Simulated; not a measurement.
## Lu_Al in AlN (F-43m), charge +1

One charge state (+1) of a substitutional impurity in AlN (F-43m), run in a cell of 54 host atoms with 1 Al taken out and 1 Lu put in.

Method: plane-wave PAW DFT, r2SCAN; relaxation and single points of a defect supercell at fixed charge in a uniform background.

### 1. The starting structure

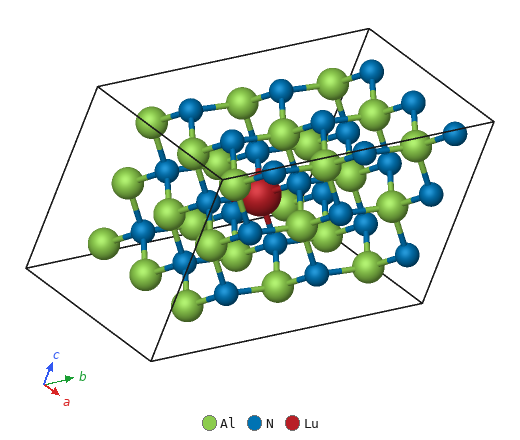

The starting structure, seen slightly off an axis (aluminium green, nitrogen blue, lutetium red).

The cell holds 54 atoms: 26 Al, 27 N and 1 Lu. Its edges and angles: a = 9.269 Å, b = 9.269 Å, c = 9.269 Å, α = 60.0°, β = 60.0°, γ = 60.0°. It derives from AlN (space group F-43m). Nearest the centre at fractional (0.333, 0.667, 0.667): Lu35 at 0.00 Å, N34 at 1.89 Å, N30 at 1.89 Å, N18 at 1.89 Å, N36 at 1.89 Å, Al23 at 3.09 Å, Al31 at 3.09 Å, Al5 at 3.09 Å. The cell carries charge +1.

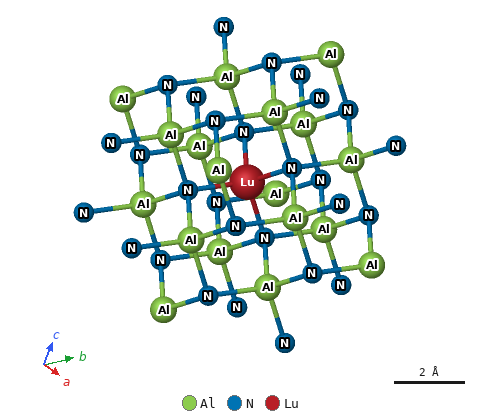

The atoms within 5 Å of the centre.

As a file:

```xyz
54
Lattice="0.0000 6.5542 6.5542 6.5542 0.0000 6.5542 6.5542 6.5542 0.0000" Properties=species:S:1:pos:R:3 pbc="T T T"
Al    0.0000    0.0000    0.0000
N     1.0924    1.0924    1.0924
Al    2.1847    2.1847    0.0000
N     3.2771    3.2771    1.0924
Al    4.3695    4.3695    0.0000
N     5.4618    5.4618    1.0924
Al    2.1847    0.0000    2.1847
N     3.2771    1.0924    3.2771
Al    4.3695    2.1847    2.1847
N     5.4618    3.2771    3.2771
Al    6.5542    4.3695    2.1847
N     7.6466    5.4618    3.2771
Al    4.3695    0.0000    4.3695
N     5.4618    1.0924    5.4618
Al    6.5542    2.1847    4.3695
N     7.6466    3.2771    5.4618
Al    8.7389    4.3695    4.3695
N     9.8313    5.4618    5.4618
Al    0.0000    2.1847    2.1847
N     1.0924    3.2771    3.2771
Al    2.1847    4.3695    2.1847
N     3.2771    5.4618    3.2771
Al    4.3695    6.5542    2.1847
N     5.4618    7.6466    3.2771
Al    2.1847    2.1847    4.3695
N     3.2771    3.2771    5.4618
Al    4.3695    4.3695    4.3695
N     5.4618    5.4618    5.4618
Al    6.5542    6.5542    4.3695
N     7.6466    7.6466    5.4618
Al    4.3695    2.1847    6.5542
N     5.4618    3.2771    7.6466
Al    6.5542    4.3695    6.5542
N     7.6466    5.4618    7.6466
Lu    8.7389    6.5542    6.5542
N     9.8313    7.6466    7.6466
Al    0.0000    4.3695    4.3695
N     1.0924    5.4618    5.4618
Al    2.1847    6.5542    4.3695
N     3.2771    7.6466    5.4618
Al    4.3695    8.7389    4.3695
N     5.4618    9.8313    5.4618
Al    2.1847    4.3695    6.5542
N     3.2771    5.4618    7.6466
Al    4.3695    6.5542    6.5542
N     5.4618    7.6466    7.6466
Al    6.5542    8.7389    6.5542
N     7.6466    9.8313    7.6466
Al    4.3695    4.3695    8.7389
N     5.4618    5.4618    9.8313
Al    6.5542    6.5542    8.7389
N     7.6466    7.6466    9.8313
Al    8.7389    8.7389    8.7389
N     9.8313    9.8313    9.8313
```

The host's dielectric constants go in as inputs: 4.64 for the electrons alone, 8.51 with the ions, computed on the host (DFPT, PBEsol, on the r2SCAN cell), and a cell off the functional's own equilibrium shifts the ionic part.

The cell's shortest repeat is 9.3 Å.

The total moment is held at 1 μB.

### 2. Geometry, r2SCAN

Random displacements of about 0.05 Å break the site symmetry at the start, so that the relaxation can reach a distorted minimum if there is one. Forces are taken at one point at (¼, ¼, ¼). The cell holds 1 electron fewer than the neutral one, with a uniform background that keeps it neutral on the whole. The electron count is odd, so at least one spin is unpaired; this run locks the moment at 1 μB.

qp1_M1.relax/input.yaml reads:

```yaml
crystal:
  lattice:
    - [0.0, 2.18472995, 2.18472995]
    - [2.18472995, 0.0, 2.18472995]
    - [2.18472995, 2.18472995, 0.0]
  atoms:
    - { symbol: Al, position: [0.0, 0.0, 0.0] }
    - { symbol: "N", position: [0.25, 0.25, 0.25] }
  supercell: [3, 3, 3]
  defects: [{ substitution: { at: 34, symbol: Lu } }]
total_charge: 1
basis:
  ecutwfc: 500
  xc_grid: 2
hamiltonian:
  xc: r2scan
  pseudopotentials: { kind: paw, paw: { folder: soft_1 } }
kpoints:
  mp_grid: { grid: [1, 1, 1], shift: [0.25, 0.25, 0.25] }
magnetization:
  spin_polarized: true
  initial_magnetization: 1
  spin_locking: { lock_magnetization: hard }
scf:
  occupations: { method: fixed }
  max_iter: 100
output:
  forces: true
  charged_corrections: { epsilon: 4.64, static_epsilon: 8.51 }
relax:
  f_tol: 0.02
  max_steps: 80
  random_displacement: { amplitude: 0.05, seed: 2321 }
checkpoint:
  write: "../qp1_M1.relax.run"
  compress: false
  write_wavefunctions: true
  write_every: 100000
```

Started as:

```bash
dft run input.yaml --threads 4 --pin off --max-ram 7536MiB --backend cpu --events-out ev --progress --plain --runs-dir out
```

Numbers of over 12 decimals in the logs are rounded to 6 here.

What it wrote:

```text
[... repeated set-up lines and file paths are left out, and long positions are rounded to six places ...]
Warning: This run holds its total moment fixed (magnetization.spin_locking.lock_magnetization: hard) and mixes its density by anderson or broyden (scf.mixing.algorithm, typed or taken by auto). [...]
Engine: dft, x86_64-unknown-linux-gnu
Pseudopotentials: kind: paw
Pseudopotential: Al, paw, valence charge 3, recommended cutoff 500 eV (meta_gga), soft_1/Al.paw
Pseudopotential: N, paw, valence charge 5, recommended cutoff 500 eV (meta_gga), soft_1/N.paw
Pseudopotential: Lu, paw, valence charge 25, recommended cutoff 500 eV (meta_gga), soft_1/Lu.paw
Functional definition: r2SCAN
  parameter k0 = 0.174
  parameter k1 = 0.065
  parameter a1 = 4.9479
  exchange = r2scan_x(k0 = k0, k1 = k1, a1 = a1)
  correlation = r2scan_c
Crystal: 54 atoms, lattice volume = 563.102 Å³
Basis set: ecut = 500 eV, 14331 PW (Γ), exchange–correlation on 144×144×144 points (8 copies of the dense FFT grid, shifted against one another)
Bands: 173, of which v1, the nominal top of the filled ones, is band 119 counted from 1 (118 counted from 0)
Symmetry: 1 space group operations
k-points: 1
Non-local potential: Al, projectors of the file, l = 0: 2, l = 1: 2, l = 2: 1
Non-local potential: N, projectors of the file, l = 0: 2, l = 1: 2, l = 2: 1
Non-local potential: Lu, projectors of the file, l = 0: 3, l = 1: 2, l = 2: 2, l = 3: 3
PAW form: soft (Blöchl's): semilocal exchange-correlation on the pseudo side does not see the compensation charge
PAW frozen core: Al, regenerated for the run's functional (the file was generated under x = pbe(κ = 0.804, μ = 0.219515), c = pbe(β = 0.066725))
PAW frozen core: N, regenerated for the run's functional (the file was generated under x = pbe(κ = 0.804, μ = 0.219515), c = pbe(β = 0.066725))
PAW frozen core: Lu, regenerated for the run's functional (the file was generated under x = pbe(κ = 0.804, μ = 0.219515), c = pbe(β = 0.066725))
PAW one-centre angular grid: Al, 302 points (default); XC on 160 Gauss nodes
PAW one-centre angular grid: N, 302 points (default); XC on 160 Gauss nodes
PAW one-centre angular grid: Lu, 974 points (default); XC on 160 Gauss nodes
Initial density: superposition of atomic densities (chi_scale 0.1, normalization cell, long waves kept (reshape's long-wave potential 0.35 eV rms))
Starting moments: Σ|m| = 1 μB on 54 of 54 sites
Initial wavefunctions: pseudopotential atomic-orbital guess
Functional: x = r2scan, c = r2scan; τ floored in thin density (d = 2e-4 eV/Å³)
SCF iter   1: F=—  HF=-39320.266975 eV  |F-HF|=—  |Δ(HF+E_count)|=         —  Δρ=7.30e-2 (↑7.30e-2 ↓7.20e-2)  dr2=1.82e2  dr2_τ=3.94e0  dr2_m=9.55e-2  M=1.000 μB ∫|m|=1.016 μB  β_m=1.20  ethr=3.10e-3  ⟨swp⟩=5.0  Hψ=1164  notcnv=0  defer=104
preconditioner: auto → Resta (q_TF=auto, 2.362 Å⁻¹)  ε∞=3.4  [insulator: Δε(μ)=0.035 eV  Ē_g=15.290 eV  n_scr=136 (ndim 8)  ℏωp=23.7 eV  f_vac=0.000  ε∞_Penn≈3.4]
spin=Collinear: Resta preconditioning applied to the charge; magnetization (m = ρ↑ − ρ↓) channel mixes plain (no charge-response kernel on spin).
SCF iter   2: F=—  HF=-39283.009822 eV  |F-HF|=—  |Δ(HF+E_count)|=    3.73e1  Δρ=3.97e-2 (↑3.97e-2 ↓3.94e-2)  dr2=5.87e1  dr2_τ=2.72e-1  dr2_m=3.54e-3  M=1.000 μB ∫|m|=1.160 μB  β_m=1.20  ethr=3.10e-3  ⟨swp⟩=4.0  Hψ=806  notcnv=0  defer=102  κ⁻¹=1.0e0(r=1)
SCF iter   3: F=—  HF=-39271.292806 eV  |F-HF|=—  |Δ(HF+E_count)|=    1.17e1  Δρ=1.88e-2 (↑1.80e-2 ↓1.88e-2)  dr2=5.80e0  dr2_τ=7.46e-2  dr2_m=4.04e-2  M=1.000 μB ∫|m|=1.230 μB  β_m=1.20  ethr=3.10e-3  ⟨swp⟩=4.0  Hψ=622  notcnv=0  defer=101  κ⁻¹=6.6e-2(r=2)
SCF iter   4: F=—  HF=-39271.411943 eV  |F-HF|=—  |Δ(HF+E_count)|=   1.19e-1  Δρ=1.45e-2 (↑1.28e-2 ↓1.45e-2)  dr2=2.16e0  dr2_τ=3.73e-2  dr2_m=6.56e-2  M=1.000 μB ∫|m|=1.215 μB  β_m=1.20  ethr=2.45e-3  ⟨swp⟩=2.0  Hψ=608  notcnv=0  defer=100  κ⁻¹=2.1e-2(r=3)
SCF iter   5: F=—  HF=-39271.578004 eV  |F-HF|=—  |Δ(HF+E_count)|=   1.66e-1  Δρ=8.97e-3 (↑8.75e-3 ↓8.97e-3)  dr2=1.06e0  dr2_τ=1.34e-2  dr2_m=2.76e-3  M=1.000 μB ∫|m|=1.162 μB  β_m=1.20  ethr=9.11e-4  ⟨swp⟩=2.0  Hψ=535  notcnv=0  defer=105  κ⁻¹=4.1e-3(r=4)
SCF iter   6: F=—  HF=-39271.826251 eV  |F-HF|=—  |Δ(HF+E_count)|=   2.48e-1  Δρ=5.44e-3 (↑3.90e-3 ↓5.44e-3)  dr2=3.16e-1  dr2_τ=5.63e-3  dr2_m=1.94e-2  M=1.000 μB ∫|m|=1.154 μB  β_m=1.20  ethr=4.47e-4  ⟨swp⟩=2.5  Hψ=490  notcnv=0  defer=105  κ⁻¹=1.1e-3(r=5)
SCF iter   7: F=—  HF=-39271.866841 eV  |F-HF|=—  |Δ(HF+E_count)|=   4.06e-2  Δρ=2.94e-3 (↑2.72e-3 ↓2.94e-3)  dr2=1.33e-1  dr2_τ=1.26e-3  dr2_m=1.49e-3  M=1.000 μB ∫|m|=1.143 μB  β_m=1.20  ethr=1.33e-4  ⟨swp⟩=2.0  Hψ=346  notcnv=0  defer=105  κ⁻¹=5.5e-4(r=6)
SCF iter   8: F=—  HF=-39271.875546 eV  |F-HF|=—  |Δ(HF+E_count)|=   8.71e-3  Δρ=3.06e-3 (↑1.22e-3 ↓3.06e-3)  dr2=1.01e-1  dr2_τ=9.06e-4  dr2_m=8.39e-3  M=1.000 μB ∫|m|=1.142 μB  β_m=1.20  ethr=5.62e-5  ⟨swp⟩=2.0  Hψ=544  notcnv=0  defer=105  κ⁻¹=2.2e-4(r=7)
SCF iter   9: F=—  HF=-39271.875796 eV  |F-HF|=—  |Δ(HF+E_count)|=   2.50e-4  Δρ=3.32e-3 (↑7.62e-4 ↓3.32e-3)  dr2=9.40e-2  dr2_τ=4.91e-4  dr2_m=1.85e-2  M=1.000 μB ∫|m|=1.137 μB  β_m=1.20  ethr=4.27e-5  ⟨swp⟩=3.0  Hψ=421  notcnv=0  defer=105  κ⁻¹=1.9e-4(r=8)
SCF iter  10: F=—  HF=-39271.872860 eV  |F-HF|=—  |Δ(HF+E_count)|=   2.94e-3  Δρ=2.18e-3 (↑4.88e-4 ↓2.18e-3)  dr2=4.27e-2  dr2_τ=2.68e-4  dr2_m=4.85e-3  M=1.000 μB ∫|m|=1.140 μB  β_m=1.20  ethr=3.96e-5  ⟨swp⟩=2.0  Hψ=441  notcnv=0  defer=105  κ⁻¹=4.3e-5(r=8)
SCF iter  11: F=—  HF=-39271.870852 eV  |F-HF|=—  |Δ(HF+E_count)|=   2.01e-3  Δρ=4.61e-4 (↑2.52e-4 ↓4.61e-4)  dr2=2.17e-3  dr2_τ=3.76e-5  dr2_m=2.18e-4  M=1.000 μB ∫|m|=1.139 μB  β_m=1.20  ethr=1.80e-5  ⟨swp⟩=2.0  Hψ=427  notcnv=0  defer=105  κ⁻¹=2.6e-4(r=8)
SCF iter  12: F=—  HF=-39271.871005 eV  |F-HF|=—  |Δ(HF+E_count)|=   1.53e-4  Δρ=5.42e-4 (↑1.44e-4 ↓5.42e-4)  dr2=2.94e-3  dr2_τ=2.75e-5  dr2_m=3.48e-4  M=1.000 μB ∫|m|=1.139 μB  β_m=1.20  ethr=9.14e-7  ⟨swp⟩=2.0  Hψ=482  notcnv=0  defer=102  κ⁻¹=1.8e-4(r=8)
SCF iter  13: F=—  HF=-39271.871437 eV  |F-HF|=—  |Δ(HF+E_count)|=   4.32e-4  Δρ=7.45e-4 (↑1.14e-4 ↓7.45e-4)  dr2=5.55e-3  dr2_τ=3.30e-5  dr2_m=6.11e-4  M=1.000 μB ∫|m|=1.139 μB  β_m=1.20  ethr=9.14e-7  ⟨swp⟩=2.0  Hψ=480  notcnv=0  defer=105  κ⁻¹=5.5e-5(r=8)
SCF iter  14: F=—  HF=-39271.871501 eV  |F-HF|=—  |Δ(HF+E_count)|=   6.46e-5  Δρ=2.28e-4 (↑7.74e-5 ↓2.28e-4)  dr2=4.31e-4  dr2_τ=2.04e-6  dr2_m=4.21e-5  M=1.000 μB ∫|m|=1.139 μB  β_m=1.20  ethr=9.14e-7  ⟨swp⟩=2.0  Hψ=482  notcnv=0  defer=105  κ⁻¹=1.7e-5(r=8)
[...]
SCF iter   2: F=—  HF=-39275.763379 eV  |F-HF|=—  |Δ(HF+E_count)|=   7.17e-5  Δρ=7.58e-5 (↑6.89e-5 ↓7.58e-5)  dr2=8.41e-5  dr2_τ=4.88e-7  dr2_m=1.66e-6  M=1.000 μB ∫|m|=1.167 μB  β_m=1.20  ethr=1.19e-7  ⟨swp⟩=2.0  Hψ=560  notcnv=0  defer=98  κ⁻¹=1.0e0(r=1)
SCF iter   3: F=—  HF=-39275.763090 eV  |F-HF|=—  |Δ(HF+E_count)|=   2.88e-4  Δρ=3.75e-5 (↑3.24e-5 ↓3.75e-5)  dr2=2.12e-5  dr2_τ=1.06e-7  dr2_m=1.81e-7  M=1.000 μB ∫|m|=1.167 μB  β_m=1.20  ethr=3.55e-8  ⟨swp⟩=2.0  Hψ=483  notcnv=0  defer=94  κ⁻¹=1.0e-1(r=2)
SCF iter   4: F=—  HF=-39275.763089 eV  |F-HF|=—  |Δ(HF+E_count)|=   1.90e-6  Δρ=2.08e-5 (↑2.08e-5 ↓1.83e-5)  dr2=4.17e-6  dr2_τ=8.85e-8  dr2_m=7.90e-8  M=1.000 μB ∫|m|=1.167 μB  β_m=1.20  ethr=8.95e-9  ⟨swp⟩=2.0  Hψ=484  notcnv=0  defer=103  κ⁻¹=2.0e-2(r=3)
SCF iter   5: F=—  HF=-39275.763090 eV  |F-HF|=—  |Δ(HF+E_count)|=   1.83e-6  Δρ=1.41e-5 (↑1.37e-5 ↓1.41e-5)  dr2=1.80e-6  dr2_τ=2.92e-8  dr2_m=2.14e-8  M=1.000 μB ∫|m|=1.167 μB  β_m=1.20  ethr=1.76e-9  ⟨swp⟩=2.0  Hψ=403  notcnv=0  defer=103  κ⁻¹=1.7e-3(r=4)
SCF iter   6: F=—  HF=-39275.763091 eV  |F-HF|=—  |Δ(HF+E_count)|=   8.25e-7  Δρ=8.68e-6 (↑7.79e-6 ↓8.68e-6)  dr2=6.15e-7  dr2_τ=1.12e-8  dr2_m=2.95e-8  M=1.000 μB ∫|m|=1.167 μB  β_m=1.20  ethr=7.60e-10  ⟨swp⟩=2.0  Hψ=487  notcnv=0  defer=103  κ⁻¹=6.8e-4(r=5)
SCF iter   7: F=—  HF=-39275.763091 eV  |F-HF|=—  |Δ(HF+E_count)|=   2.50e-7  Δρ=4.88e-6 (↑3.84e-6 ↓4.88e-6)  dr2=2.10e-7  dr2_τ=4.17e-9  dr2_m=1.46e-8  M=1.000 μB ∫|m|=1.167 μB  β_m=1.20  ethr=2.59e-10  ⟨swp⟩=2.0  Hψ=484  notcnv=0  defer=103  κ⁻¹=3.5e-4(r=6)
SCF iter   8: F=-39275.763091 eV  HF=-39275.763091 eV  |F-HF|=6.71e-9  |Δ(HF+E_count)|=   9.49e-9  Δρ=1.01e-6 (↑8.02e-7 ↓1.01e-6)  dr2=1.09e-8  dr2_τ=1.59e-10  dr2_m=3.14e-10  M=1.000 μB ∫|m|=1.167 μB  ethr=4.22e-11  ⟨swp⟩=4.0  Hψ=1061  notcnv=0
SCF 8 converged in 8 iterations: F = -39275.763091 eV  dr2 = 1.09e-8
relax step   8: F+E_penalty+E_count = -39275.76309145 eV  Δ(F+E_penalty+E_count) = -4.571e-5 eV  max|allowed force component| = 6.777e-3 eV/Å  Δτ_max = 0.0018 Å  (8 SCF iters, accepted)
NSCF: frozen V_eff on 1 k-points
the band table was solved once a step of the walk had ended and its energy, with any forces and stress, was formed, with the checks that follow a solve (1852 applications of the Hamiltonian). They found nothing against the state; [...]
iter 1 solved again at ethr=4.60e-12 eV; its pass at ethr=3.10e-3 eV (dr2=1.09e-8 eV) is discarded
SCF iter   1: F=—  HF=-39275.763091 eV  |F-HF|=—  |Δ(HF+E_count)|=         —  Δρ=1.01e-6 (↑8.02e-7 ↓1.01e-6)  dr2=1.09e-8  dr2_τ=1.59e-10  dr2_m=3.14e-10  M=1.000 μB ∫|m|=1.167 μB  β_m=1.20  ethr=4.60e-12  ⟨swp⟩=1.0  Hψ=960  notcnv=0
SCF iter   2: F=-39275.763091 eV  HF=-39275.763091 eV  |F-HF|=4.79e-9  |Δ(HF+E_count)|=   5.35e-9  Δρ=6.96e-7 (↑6.43e-7 ↓6.96e-7)  dr2=6.76e-9  dr2_τ=4.90e-11  dr2_m=2.69e-11  M=1.000 μB ∫|m|=1.167 μB  ethr=4.60e-12  ⟨swp⟩=3.0  Hψ=739  notcnv=0
SCF 9 converged in 2 iterations: F = -39275.763091 eV  dr2 = 6.76e-9
NSCF: frozen V_eff on 1 k-points
the band table was solved once a step of the walk had ended and its energy, with any forces and stress, was formed, with the checks that follow a solve (1327 applications of the Hamiltonian). They found nothing against the state; [...]
SCF converged after 2 iterations
Stability not checked: this state was not tested for a lower state beside it, because the mixer in use, unlike msr1, does not test its closes by its own steps (another_mixer; see scf.mixing.algorithm and scf.lower_state_search)
Magnetization: 1.0000 μB (119.0000 up, 118.0000 down)
Absolute magnetization: 1.1712 μB (∫|ρ↑−ρ↓|, with the PAW one-centre terms)
Spin contamination: 0.0054 ħ² per cell (⟨S²⟩ above its minimum at these occupations)
Per-site moments (μB) at R_I (Å): [(-7.174953321931636e-6, 0.779980), (-0.000296918, 0.777586), (2.630206922972455e-5, 0.778117), [... 51 left out ...]
Free energy (F): -39275.763091 eV
Harris-Foulkes:  -39275.763091 eV  (|F-HF|=4.79e-9)
Internal energy: -39275.763091 eV  (E = F + TS)
E sigma→0 (E₀):  -39275.763091 eV
Fermi energy:    7.219633 (↑ 7.178166, ↓ 7.219633) eV
--- Per-component energies (eV) ---
  E_band       = 295.785815
  E_kinetic    = 4664.190962
  E_local      = -15150.778213  (includes V_loc(G=0)·N_el)
  E_nonlocal   = 1839.896374
  E_hartree    = 6282.071939
  E_xc         = -2765.875700
  E_vxc        = -3430.515452  (∫ρ·V_xc dr)
  E_paw        = -23287.842538  (= ΣΔE_a)
  E_vpaw       = -375.183607  (= ΣTr[D̂ρ^β])
  E_aug_tail   = -0.000153  (compensation charges beyond the density's cutoff)
  E_vtau       = 184.032597  (kinetic-family band-sum trace: ∫τ·v_τ [+ j·A + Jᵃ·Aᵃ] dr)
  E_ewald      = -10855.737806
  E_core_change = -1.687955  (= ΣΔE_core)
  E_smearing   = -0.000000  (= −TS)
  E_closure    = 0.000000  (closes the sum)
  E_deformation_potential = 17.803297  (in the stress; not in F)
  Σ components = -39275.763091   (vs F -39275.763091, Δ=0.00e0)
--- Forces (eV/Å), atoms counted from 1 ---
  atom   1  Al     0.00040267     0.00075130    -0.00037361
  atom   2  N      0.00013278    -0.00064222    -0.00161063
  [... 2 atoms left out ...]
  atom   5  Al     0.00228766    -0.00141765    -0.00002112
  [... 7 atoms left out ...]
  atom  13  Al    -0.00142347     0.00244435    -0.00009108
  [... 4 atoms left out ...]
  atom  18  N      0.00278158     0.00256199    -0.00431894
  [... 4 atoms left out ...]
  atom  23  Al    -0.00042571     0.00031849    -0.00112655
  [... 6 atoms left out ...]
  atom  30  N     -0.00057438    -0.00340040     0.00391548
  atom  31  Al    -0.00047643     0.00080669    -0.00072099
  [... 2 atoms left out ...]
  atom  34  N     -0.00288652     0.00687114    -0.00147268
  atom  35  Lu     0.00410938    -0.00034093    -0.00149061
  atom  36  N      0.00058574     0.00142100     0.00037169
  [... 16 atoms left out ...]
  atom  53  Al    -0.00079999    -0.00233106    -0.00390417
  [... 1 atom left out ...]
  max |Σ_I F_I| component: 2.22e-2 eV/Å
--- Charged-cell corrections in eV (Makov–Payne, q = +1.000 e, ε = 8.510) ---
  F (periodic)     = -39275.763091  (uncorrected; the corrections below are reported, never added to it)
  E_corr1          = +0.295917  (monopole, q²α_M/2εL)
  F Makov-Payne    = -39275.467175  (F + E_corr1; no measured alignment; for a localised charge, not one spread in a band: unchecked)
  no potential alignment in this run, which stands beside a crystal: run the host's input off dft write-host-input, and read the two finished runs by dft place-levels (neither reads a slab, a wire or a sheet, whose cell leaves a vacuum)
--- Band table (eV) ---
  k-point 0 ↑: bands = ["-47.5536", "-18.0349", "-17.9078", "-17.8702", [... 165 left out ...] "18.6722", "18.8042", "18.8382", "19.0095"]
  k-point 0 ↓: bands = ["-47.5133", "-17.9216", "-17.8661", "-17.8601", [... 165 left out ...] "18.6863", "18.8154", "18.8438", "19.0472"]
--- Relaxed structure (8 steps of the walk, 7 accepted, 0 SCFs on fresh bases) ---
  F+E_penalty+E_count = -39275.76309145 eV   max|allowed force component| = 6.777e-3 eV/Å
  atoms:
    - { symbol: Al, position: [-0.000774, 0.000198, 0.001424] }
    - { symbol: N, position: [0.083390, 0.083468, 0.084831] }
    [... 2 atoms left out ...]
    - { symbol: Al, position: [-0.003915, 0.002707, 0.669124] }
    [... 7 atoms left out ...]
    - { symbol: Al, position: [-0.000792, 0.666047, 0.002730] }
    [... 4 atoms left out ...]
    - { symbol: N, position: [0.064478, 0.755322, 0.758038] }
    [... 4 atoms left out ...]
    - { symbol: Al, position: [0.332335, 0.002438, 0.668285] }
    [... 6 atoms left out ...]
    - { symbol: N, position: [0.422740, 0.391978, 0.762308] }
    - { symbol: Al, position: [0.332469, 0.666640, 0.000671] }
    [... 2 atoms left out ...]
    - { symbol: N, position: [0.432738, 0.769745, 0.366120] }
    - { symbol: Lu, position: [0.340123, 0.667265, 0.648254] }
    - { symbol: N, position: [0.422553, 0.755689, 0.755084] }
    [... 16 atoms left out ...]
    - { symbol: Al, position: [0.669343, 0.666433, 0.668060] }
    [... 1 atom left out ...]
```

Elapsed: 2 min, on 4 threads of Intel Xeon Platinum 8488C (Sapphire Rapids), shared host; peak memory 2 GiB.

[end of part 1 of 2]

[Logs are printed without paths, hosts, clocks, repeated set-up lines and the standing remarks that a program may print on its own settings, such as how far it seeks lower states.]

[Hosts, paths, dates, database ids (printed as entryN), source tags and the programs' standing remarks are cut or masked in the printed files.]

[A defect's name tells the site on which it was built; relaxed atoms can leave that site.]

[For some hosts the program warned that the k-mesh of the response run may be too coarse for force constants and the static dielectric constant; such warnings are not shown here.]
